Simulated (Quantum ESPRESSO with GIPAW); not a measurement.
# MgS: what the functional does to the shieldings

MgS, hexagonal, space group P6₃mc (No. 186). Shieldings were computed by the GIPAW method with PBE, BLYP and revPBE in Quantum ESPRESSO, after the atoms had been relaxed in the given cell. Atoms, cutoff and mesh are the same in all of them. The shieldings leave out the macroscopic shape term, which is the same for all sites.

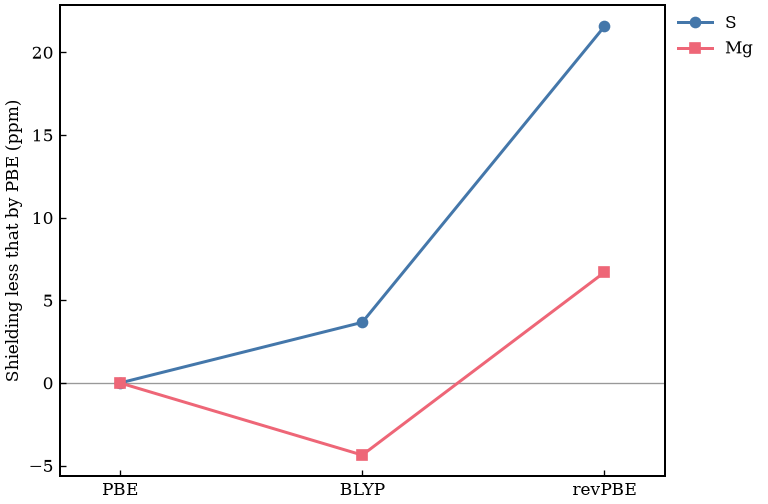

| site | neighbours | PBE (ppm) | BLYP (ppm) | revPBE (ppm) |
| --- | --- | --- | --- | --- |
| S | four Mg at 2.45 to 2.46 Å | 685.9 | 689.6 | 707.5 |
| Mg | four S at 2.45 to 2.46 Å | 489.6 | 485.3 | 496.3 |

S answers more to the functional: its shielding spans 21.6 ppm, that of Mg 11.1 ppm. A reference compound computed with the same functional takes up part of such changes, so shifts agree better than shieldings. MgS normally takes another structure (Fm3̄m).

Wall times in the study that this comes from, which may hold more runs than are used here (MgS, 4 atoms, k-mesh 7×7×4, cutoff 65 Ry), all on 2 MPI ranks of Arm Neoverse V2, shared host:

| program | run | level | wall time |
| --- | --- | --- | --- |
| Quantum ESPRESSO's pw.x | SCF | PBE | 28 s |
| Quantum ESPRESSO's gipaw.x | NMR shieldings | PBE | 8.1 min |
| Quantum ESPRESSO's pw.x | SCF | BLYP | 23 s |
| Quantum ESPRESSO's gipaw.x | NMR shieldings | BLYP | 8.1 min |
| Quantum ESPRESSO's pw.x | SCF | revPBE | 27 s |
| Quantum ESPRESSO's gipaw.x | NMR shieldings | revPBE | 8.1 min |

Each time is that of one step. Some steps read the files of earlier runs, which need not all be listed here.

[This study's Quantum ESPRESSO runs used a patched development version (8.0dev).]
